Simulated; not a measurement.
# Bands by layer and vacuum level of the (210) face of CsCl-type SnSb (slab Sn6Sb5), part 2 of 4

How far below the vacuum do the levels of the (210) face of CsCl-type SnSb (slab Sn6Sb5) lie, and where along the normal do they sit?

DFT, PBEsol, plane-wave PAW, default files, scalar-relativistic (the session's first sound run).

So far, work function, upper face (eV): step 3 (relaxation) 4.01.

**4. Bands by layer**

This is the main run. States are solved along the surface zone's path and weighed by where they lie along the normal, since photoemission sees the top layers.

Input file input.yaml:

```yaml
crystal:
  lattice:
    - [3.502, 0.0, 0.0]
    - [0.0, 7.8307100572, 0.0]
    - [0.0, 0.0, 20.8307100572]
  atoms:
    - { symbol: Sn, position: [0.5, 0.0983711621, 0.7196295555] }
    - { symbol: Sb, position: [1.0, 0.7912642244, 0.671949304] }
    - { symbol: Sn, position: [0.5, 0.4676392791, 0.6304255495] }
    - { symbol: Sb, position: [1.0, 0.1300526824, 0.5987498423] }
    - { symbol: Sn, position: [0.5, 0.816878058, 0.537592142] }
    - { symbol: Sb, position: [1.0, 0.516878058, 0.5] }
    - { symbol: Sn, position: [0.5, 0.216878058, 0.462407858] }
    - { symbol: Sb, position: [1.0, 0.9037034336, 0.4012501577] }
    - { symbol: Sn, position: [0.5, 0.5661168369, 0.3695744505] }
    - { symbol: Sb, position: [1.0, 0.2424918916, 0.328050696] }
    - { symbol: Sn, position: [0.5, -0.0646150461, 0.2803704445] }
kpoints:
  mp_grid: { grid: [10, 6, 1] }
scf:
  occupations: { method: fermi_dirac, width: 0.05 }
  n_extra_bands: 19
hamiltonian:
  xc: pbesol
  pseudopotentials: { kind: paw }
output:
  forces: true
  write_potential: true
  volumetric_format: []
  dos:
    projected: true
    de: 0.05
    e_range: [-30, 12]
    method: { smearing: { sigma: 0.15, scheme: gaussian } }
  eigenstates:
    kpoints:
      - [0.5, 0.0, 0.0]
      - [0.45833333, 0.0, 0.0]
      - [0.41666667, 0.0, 0.0]
      - [0.375, 0.0, 0.0]
      - [0.33333333, 0.0, 0.0]
      - [0.29166667, 0.0, 0.0]
      # [... 28 more points ...]
      - [0.5, 0.16666667, 0.0]
      - [0.5, 0.08333333, 0.0]
    e_range: [-8.0, 4.0]
    unfold:
      supercell_matrix: [[1, 0, 0], [0, 1, 0], [0, 0, 1]]
      layers:
        axis: 3
        edges: [0.088346, 0.416539, 0.416639, 0.583359, 0.583459, 0.911653]
```

The run is started by

```
> dft run input.yaml --threads 4 --pin off --max-ram 14336MiB --backend cpu --events-out ev --progress --plain --runs-dir out
```

Numbers of over 12 decimals in the logs are rounded to 6 here.

Output:

```text
[...]
Crystal: 11 atoms, lattice volume = 571.244 Å³
Basis set: ecut = 420 eV, 11117 PW (Γ), exchange–correlation on 48×108×288 points (8 copies of the dense FFT grid, shifted against one another)
Bands: 99, of which v1, the nominal top of the filled ones, is band 80 counted from 1 (79 counted from 0)
Symmetry: 4 space group operations
[...]
k-points: 24 of 60
[...]
SCF iter   1: F=—  HF=-67736.466044 eV  |F-HF|=—  |Δ(HF+E_count)|=         —  Δρ=2.06e-3  dr2=1.65e-1  ethr=1.77e-3  ⟨swp⟩=8.2  Hψ=9958  notcnv=0  defer=35
[...]
SCF iter   7: F=-67736.438380 eV  HF=-67736.438380 eV  |F-HF|=3.27e-8  |Δ(HF+E_count)|=   3.04e-9  Δρ=2.14e-6  dr2=4.31e-8  ethr=6.29e-11  ⟨swp⟩=21.8  Hψ=21965  notcnv=0
SCF 1 converged in 7 iterations: F = -67736.438380 eV  dr2 = 4.31e-8
[...]
SCF converged after 7 iterations
Free energy (F): -67736.438380 eV
[...]
Internal energy: -67736.384014 eV  (E = F + TS)
E sigma→0 (E₀):  -67736.411197 eV
Entropy (-TS):   -0.054366 eV (-4.942 meV/atom)
Fermi energy:    3.903885 eV
[...]
--- Forces (eV/Å), atoms counted from 1 ---
  atom   1  Sn    -0.00000000    -0.02869405    -0.10239676
  atom   2  Sb     0.00000000    -0.02216991     0.02506055
  atom   3  Sn     0.00000000    -0.01592746     0.03359821
  atom   4  Sb     0.00000000     0.10714115     0.07887855
  atom   5  Sn     0.00000000     0.28509487     0.25710209
  atom   6  Sb     0.00000000     0.00000000     0.00000000
  atom   7  Sn    -0.00000000    -0.28509487    -0.25710209
  atom   8  Sb    -0.00000000    -0.10714115    -0.07887855
  atom   9  Sn    -0.00000000     0.01592746    -0.03359821
  atom  10  Sb    -0.00000000     0.02216991    -0.02506055
  atom  11  Sn     0.00000000     0.02869405     0.10239676
  max |Σ_I F_I| component: 6.94e-18 eV/Å
--- Band table (eV; the first three rows and the last of 24) ---
  k-point 0: bands = [... 76 lower, 3.9661, 4.2751, 4.4829, 4.9821, 5.2405, 5.3200, 5.7313, 5.8961, ... 15 higher]
  k-point 1: bands = [... 76 lower, 4.0718, 4.5320, 4.5338, 5.0827, 5.1557, 5.3065, 5.6691, 6.1502, ... 15 higher]
  k-point 2: bands = [... 76 lower, 4.1986, 4.6414, 4.7805, 4.9328, 5.2781, 5.8826, 5.8950, 5.9934, ... 15 higher]
  k-point 23: bands = [... 76 lower, 2.1309, 2.1883, 2.2456, 2.9484, 3.0919, 3.2449, 3.4397, 4.4918, ... 15 higher]
```

Wall time 69 s (4 threads of Arm Neoverse V1, shared host); peak memory 2.3 GiB.

Numbers from this step:

```yaml
free_energy: -67736.4384 eV
energy_at_zero_smearing: -67736.4112 eV
smearing_term_ts: 0.05437 eV
fermi_energy: 3.904 eV
zero_of_energy: Fermi level
share_of_occupied_states_in_no_projected_shell: 0.0036 of the occupied states in the window
dos_at_the_fermi_level: 6.708 states/eV/cell
work_function_upper_face: 3.992 eV
work_function_lower_face: 3.992 eV
```

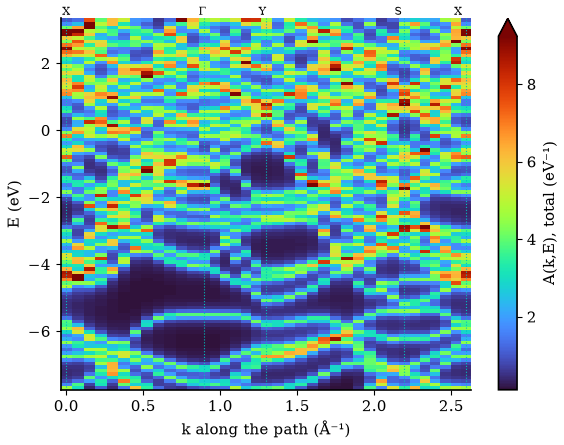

A(k,E), total over k along the path and E. Zero: Fermi level.

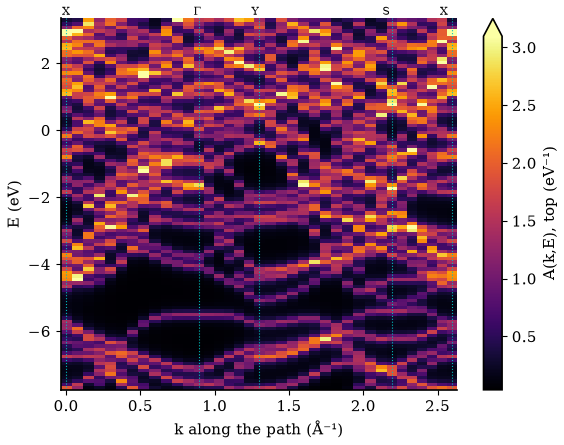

A(k,E), top over k along the path and E. Zero: Fermi level.

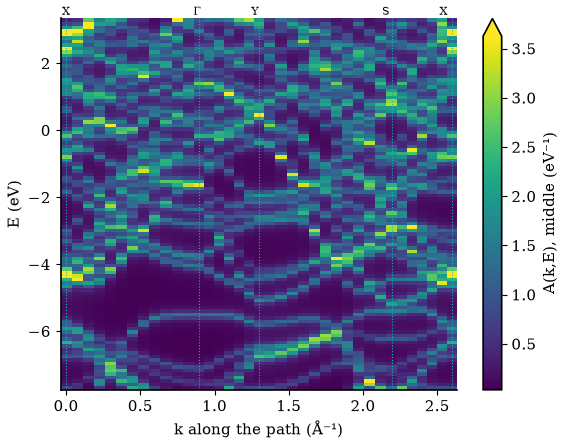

A(k,E), middle over k along the path and E. Zero: Fermi level.

Peaks of A(k,E) at the labelled points: for each region the eleven nearest the zero at most, each over 6 % of that point's highest, and the highest may be left out; weight and spread sum the levels within three half widths or 0.3 eV, so near peaks share levels. Peaks of the spectral function, the first 40 of 132 rows:

```csv
point,weight on,E (eV),A (1/eV),weight near the peak,rms spread of levels (eV)
X,total,-1.84,4.336,1,0
X,total,-1.48,4.383,1,0
X,total,-0.8,7.378,3,0.113
X,total,-0.58,5.319,3,0.113
X,total,-0.16,7.022,2,0.036
X,total,0.6,4.473,1,0
X,total,1.14,8.882,3,0.103
X,total,1.36,6.301,4,0.156
X,total,1.5,6.184,3,0.143
X,total,1.7,5.764,3,0.166
X,total,1.9,5.463,2,0.103
X,top,-1.84,1.596,0.369,0
X,top,-1.48,1.645,0.379,0
X,top,-0.78,2.234,0.919,0.112
X,top,-0.58,1.711,0.919,0.112
X,top,-0.16,2.184,0.617,0.036
X,top,0.6,1.539,0.343,0
X,top,1.14,3.372,1.106,0.101
X,top,1.36,2.163,1.426,0.154
X,top,1.5,2.088,1.085,0.147
X,top,1.7,2.331,1.142,0.16
X,top,1.9,2.1,0.822,0.103
X,middle,-1.84,1.144,0.261,0
X,middle,-1.48,1.091,0.241,0
X,middle,-0.82,2.958,1.162,0.113
X,middle,-0.58,1.894,1.162,0.113
X,middle,-0.14,2.67,0.764,0.036
X,middle,0.6,1.392,0.313,0
X,middle,1.14,2.133,0.787,0.108
X,middle,1.36,1.972,1.146,0.157
X,middle,1.5,2.006,0.828,0.123
X,middle,1.7,1.099,0.715,0.177
X,middle,1.9,1.26,0.356,0.101
Γ,total,-1.62,9.227,3,0.051
Γ,total,-0.94,5.456,2,0.064
Γ,total,-0.84,5.449,2,0.064
Γ,total,-0.16,4.728,2,0.116
Γ,total,0.06,4.933,2,0.116
Γ,total,0.38,5.019,2,0.104
Γ,total,0.58,4.917,2,0.104
```

The DOS has structure finer than the step of the table below, so its rows give means over 2.5 eV, whole bins alone (the curve runs from -30.0 to 3.92 eV). Peaks (eV: height): total -29.07: 162, -21.57: 198; Sb 5p -2.88: 3.77, -1.77: 3.43, -0.68: 3.52, 2.33: 3.12; Sn 5p 1.12: 4.31, 1.82: 4.33, 3.02: 4.30, 3.73: 4.71; Sn 5s -7.38: 2.60, -6.88: 3.68, -5.58: 2.18, -2.98: 1.02; Sb 5s -10.68: 1.43, -9.97: 2.32, -8.78: 1.39, -8.18: 1.77.

DOS against E, zero at the Fermi level; means over each step; values in states/eV/cell:

```csv
E (eV),total,Sb 5p,Sn 5p,Sn 5s,Sb 5s,Sn 4d,Sb 4d
-27.5,0.133,1.8e-5,4.9e-5,8.9e-6,3.2e-6,0,0.133
-25.0,0,0,0,0,0,0,0
-22.5,23.7,0.0194,0.00719,0.00142,0.00611,23.7,0.00144
-20.0,0.262,1.5e-4,7.5e-5,1.7e-5,3.4e-5,0.261,0
-17.5,0,0,0,0,0,0,0
-15.0,0,0,0,0,0,0,0
-12.5,0.981,0.0830,0.186,0.220,0.490,6.8e-4,0
-10.0,2.64,0.299,0.482,0.356,1.49,0.00526,8.6e-4
-7.5,4.16,0.762,0.372,2.06,0.940,0.00520,0.00242
-5.0,2.89,1.01,0.817,0.790,0.245,0.00316,0.00152
-2.5,5.96,2.79,2.11,0.670,0.284,0.00826,0.00321
0.0,6.53,2.54,3.10,0.349,0.276,0.00626,0.00405
2.5,7.73,2.57,3.99,0.228,0.179,0.00450,0.00266
```

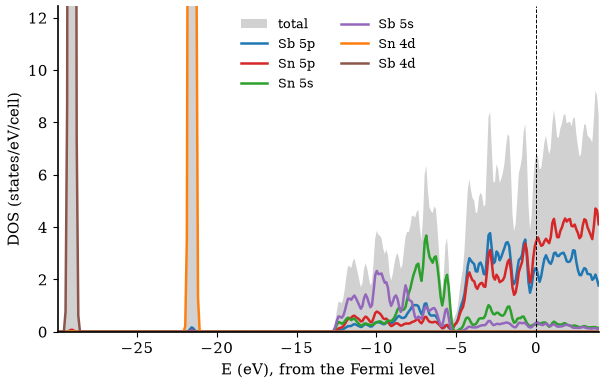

DOS against E. The peaks of deep states run off the scale.

Simulated valence spectra by photon energy, shown to 13 eV, since a deeper line would dwarf them at some energies; the 100 % can be that line's tail at the edge; this run's widths, added to any smearing of the DOS itself: Gaussian 0.3 eV, Lorentzian 0.2 eV plus 0.05 an eV of depth. The intensity by binding energy, zero at the Fermi level; values in % of the maximum within 13 eV:

```csv
binding energy (eV),21.2 eV,60 eV,150 eV,1486.7 eV,5414.7 eV
0,47.5,31.4,30.6,46.4,38.2
2,96.9,51.2,70.8,97.2,85.6
4,72.8,48.1,51.1,74.9,63.5
6,14.7,55.6,69.1,67.3,70.6
8,20.1,67.0,75.5,78.9,81.2
10,13.9,76.2,60.8,68.9,67.2
12,-,89.7,34.4,48.4,38.7
```

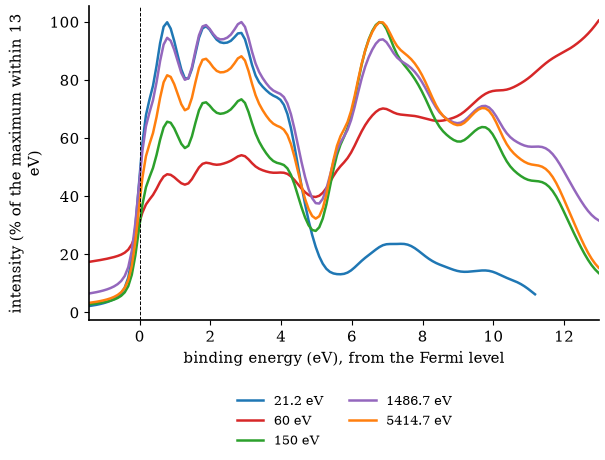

Intensity, plotted against binding energy.

Maxima picked by a test of local sharpness, so broad peaks and shoulders can be missing; peaks within 0.45 eV of a curve's cut are left out. Valence peaks, by row:

```
photon energy (eV)  binding energy (eV)  height (% of the maximum within 13 eV)  main shell  its share (%)
              21.2                 2.85                                    96.4       Sb 5p          64.42
              21.2                 1.85                                   98.58       Sb 5p          64.97
              21.2                 0.75                                     100       Sb 5p          59.81
                60                29.05                                    7948       Sb 4d          98.75
                60                21.55                                   13068       Sn 4d          99.24
                60                  6.9                                   70.21       Sn 4d          40.29
                60                  2.9                                   54.12       Sn 4d          36.61
                60                  1.9                                   51.53       Sn 4d           34.7
                60                  0.8                                   47.62       Sn 4d          33.98
               150                29.05                                   409.8       Sb 4d          98.62
               150                21.55                                   704.4       Sn 4d          99.16
               150                  9.7                                   63.85       Sb 5s          68.77
               150                  6.8                                     100       Sn 5s          67.59
               150                 2.85                                   73.39       Sb 5p          34.96
               150                 1.85                                   72.46       Sb 5p          36.99
               150                  0.8                                    65.8       Sb 5p          38.11
              1487                 29.1                                    2278       Sb 4d          98.99
              1487                21.55                                    3003       Sn 4d          99.03
              1487                 9.75                                   71.13       Sb 5s          53.06
              1487                 6.85                                   94.08       Sn 5s           52.5
              1487                 2.85                                     100       Sb 5p          43.79
              1487                 1.85                                   99.04       Sb 5p          45.25
              1487                  0.8                                   94.62       Sb 5p          44.49
              5415                 29.1                                   598.8       Sb 4d             99
              5415                21.55                                   751.6       Sn 4d          98.88
              5415                  9.7                                   70.39       Sb 5s          67.28
              5415                  6.8                                     100       Sn 5s          61.03
              5415                 2.85                                   88.21       Sb 5p          41.76
              5415                 1.85                                   87.45       Sb 5p          43.02
              5415                  0.8                                   81.81       Sb 5p          43.22
```

The planar mean, electrostatic potential oscillates, so the rows of the table below give means over windows of 1.88 Å about each position, cut where the curve ends. Its maxima inside the range that stand out by 2 % of the span (Å: eV): 7.7: -4.06, 9.5: -1.90, 11.3: -1.90, 13.2: -4.06. Its minima: 7.1: -5.13, 8.2: -5.00, 10.4: -6.09, 12.6: -5.00, 13.7: -5.13.

From the Fermi level. Planar mean, electrostatic potential against z; means over each step:

```
z (Å)  planar mean, electrostatic potential (eV)
 0.94                                       3.99
 2.82                                       3.97
 4.70                                       2.37
 6.58                                      -3.44
 8.46                                      -4.04
10.34                                      -3.98
12.22                                      -3.86
14.10                                      -3.80
15.98                                       2.08
17.86                                       3.96
19.74                                       3.99
```

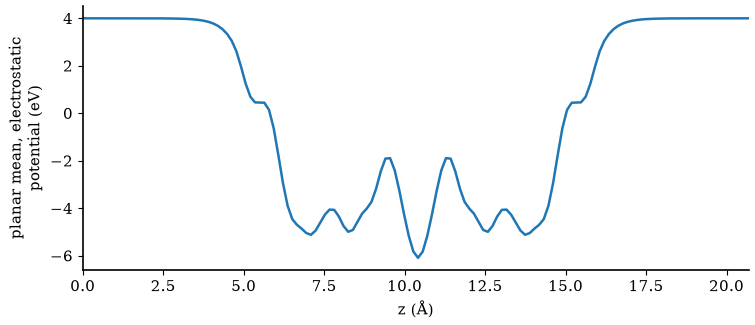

Planar mean, electrostatic potential against z.

Sums over each group's atoms; left-over states aren't shared out by site. Site centres, by row:

```
       group  element  shell  occupied states  centre of occupied part (eV)  centre up to the window's top (eV)
     layer 1       Sn     5s            1.805                        -6.374                              -5.742
     layer 1       Sn     5p             2.16                        -3.203                             -0.2354
     layer 1       Sn     4d            9.996                        -21.51                              -21.51
     layer 2       Sb     5s            1.806                        -8.349                               -7.52
     layer 2       Sb     5p            3.123                        -3.285                              -1.199
     layer 2       Sb     4d            9.997                        -29.02                              -29.01
     layer 3       Sn     5s            1.784                        -6.332                              -5.611
     layer 3       Sn     5p            2.231                         -3.74                             -0.6652
     layer 3       Sn     4d            9.996                        -21.51                               -21.5
      middle       Sb     5s            5.365                        -8.354                              -7.503
      middle       Sb     5p            9.307                        -3.791                               -1.58
      middle       Sb     4d            29.99                         -29.1                              -29.09
      middle       Sn     5s            3.563                        -6.334                              -5.643
      middle       Sn     5p             4.43                        -4.324                               -1.02
      middle       Sn     4d            19.99                        -21.55                              -21.55
other layers       Sn     5s            3.588                        -6.353                              -5.677
other layers       Sn     5p            4.391                        -3.476                             -0.4431
other layers       Sn     4d            19.99                        -21.51                              -21.51
other layers       Sb     5s            1.806                        -8.349                               -7.52
other layers       Sb     5p            3.123                        -3.285                              -1.199
other layers       Sb     4d            9.997                        -29.02                              -29.01
```

The spectra weight each projected shell by its atomic cross section (Dirac–Hartree–Slater) and angular factor, for unpolarised light with the analyser at 90° from the beam. Broadening, on top of any smearing of the DOS itself: a Gaussian of 0.3 eV and a Lorentzian of 0.2 eV plus 0.05 times the binding energy (full widths), Fermi edge at 300 K. Each atom is damped by exp[−depth/(λ cos θ)], θ = 60° from the normal, λ from the universal curve. Curves are cut 10 eV under the photon energy, above any shell that the free atom's threshold puts out of reach, or at the lower edge of the window: 11.2 eV at 21.2 eV, 30 eV at 60 eV, 30 eV at 150 eV, 30 eV at 1486.7 eV and 30 eV at 5414.7 eV. Dipole terms alone, which is rough above 3 keV; no background, satellites or final-state effects.

Share of each shell in the spectrum's area (%), by photon energy:

| shell | 21.2 eV | 60 eV | 150 eV | 1486.7 eV | 5414.7 eV |
| --- | --- | --- | --- | --- | --- |
| Sn 5s | 0.2 | 0.2 | 9.1 | 1.8 | 7.3 |
| Sn 5p | 36.3 | 0.1 | 3.3 | 1.3 | 3.4 |
| Sn 4d | 0.0 | 62.2 | 47.8 | 53.2 | 42.8 |
| Sb 5s | 0.3 | 0.1 | 7.9 | 1.8 | 7.3 |
| Sb 5p | 63.1 | 0.1 | 4.6 | 2.0 | 5.5 |
| Sb 4d | 0.0 | 37.2 | 27.3 | 39.8 | 33.7 |

Cross sections used, in Mb an electron:

```
shell  21.2 eV  60 eV  150 eV  1486.7 eV  5414.7 eV
Sn 5s   0.0091  0.050   0.020     6.1e-4     5.4e-5
Sn 5p     0.64  0.028  0.0077     3.7e-4     2.2e-5
Sn 4d        -    4.0   0.036     0.0037     7.0e-5
Sb 5s    0.016  0.056   0.023     7.3e-4     6.4e-5
Sb 5p     0.97  0.038   0.010     5.0e-4     3.0e-5
Sb 4d        -    4.8   0.035     0.0043     8.5e-5
```

Regions along c: top from 12.2 to 19.0 Å, middle from 8.7 to 12.2 Å.

States with weight above 0.08 nearest the zero at X of the zone, within the window kept, -8.0 to 3.3 eV (levels that the program groups as degenerate share a row):

```csv
E (eV),"weight, total","weight, top","weight, middle"
-1.47,1.00,0.38,0.24
-0.84,1.00,0.26,0.48
-0.77,1.00,0.33,0.33
-0.57,1.00,0.33,0.35
-0.19,1.00,0.32,0.35
-0.12,1.00,0.29,0.41
0.60,1.00,0.34,0.31
1.12,1.00,0.39,0.22
1.14,1.00,0.38,0.24
1.35,1.00,0.34,0.33
```

States with weight above 0.08 nearest the zero at Γ of the zone, within the window kept, -8.0 to 3.3 eV (levels that the program groups as degenerate share a row):

| E (eV) | weight, total | weight, top | weight, middle |
| --- | --- | --- | --- |
| -1.59 | 1.00 | 0.28 | 0.45 |
| -0.96 | 1.00 | 0.38 | 0.25 |
| -0.83 | 1.00 | 0.39 | 0.21 |
| -0.17 | 1.00 | 0.23 | 0.54 |
| 0.06 | 1.00 | 0.41 | 0.17 |
| 0.37 | 1.00 | 0.31 | 0.38 |
| 0.58 | 1.00 | 0.43 | 0.13 |
| 1.08 | 1.00 | 0.36 | 0.27 |
| 1.34 | 1.00 | 0.38 | 0.23 |
| 1.42 | 1.00 | 0.23 | 0.54 |

States with weight above 0.08 nearest the zero at Y of the zone, within the window kept, -8.0 to 3.3 eV (levels that the program groups as degenerate share a row):

```
E (eV)  weight, total  weight, top  weight, middle
 -0.35           1.00         0.36            0.27
 -0.35           1.00         0.35            0.30
  0.42           1.00         0.12            0.76
  0.46           1.00         0.35            0.30
  0.70           1.00         0.37            0.25
  0.74           1.00         0.36            0.29
  0.84           1.00         0.42            0.16
  1.17           1.00         0.38            0.25
  1.83           1.00         0.44            0.12
  1.88           1.00         0.39            0.23
```

States with weight above 0.08 nearest the zero at S of the zone, within the window kept, -8.0 to 3.3 eV (levels that the program groups as degenerate share a row):

```csv
E (eV),"weight, total","weight, top","weight, middle"
-0.95,1.00,0.38,0.23
-0.81,1.00,0.39,0.22
-0.66,1.00,0.26,0.49
-0.46,1.00,0.43,0.14
0.59,1.00,0.31,0.38
0.75,1.00,0.37,0.26
0.81,1.00,0.30,0.40
0.88,1.00,0.33,0.33
1.06,1.00,0.29,0.41
1.16,1.00,0.37,0.25
```

The largest force component on a free atom is 0.107 eV/Å, so the geometry isn't quite at rest for these settings. At the Fermi level the DOS is 6.71 states/eV a cell, and on the broadened curves Sn 5p holds 51 % of the total there.

(Part 2 of 4 ends here.)

[Logs are printed without paths, hosts, clocks, repeated set-up lines and the standing remarks that a program may print on its own settings, such as how far it seeks lower states.]

[Hosts, paths, dates, database ids (printed as entryN), source tags and the programs' standing remarks are cut or masked in the printed files.]

[Maps of the electrostatic potential energy from the program leave out the sawtooth potential of an applied field or a dipole correction, so their vacuum need not be flat; work functions include it.]
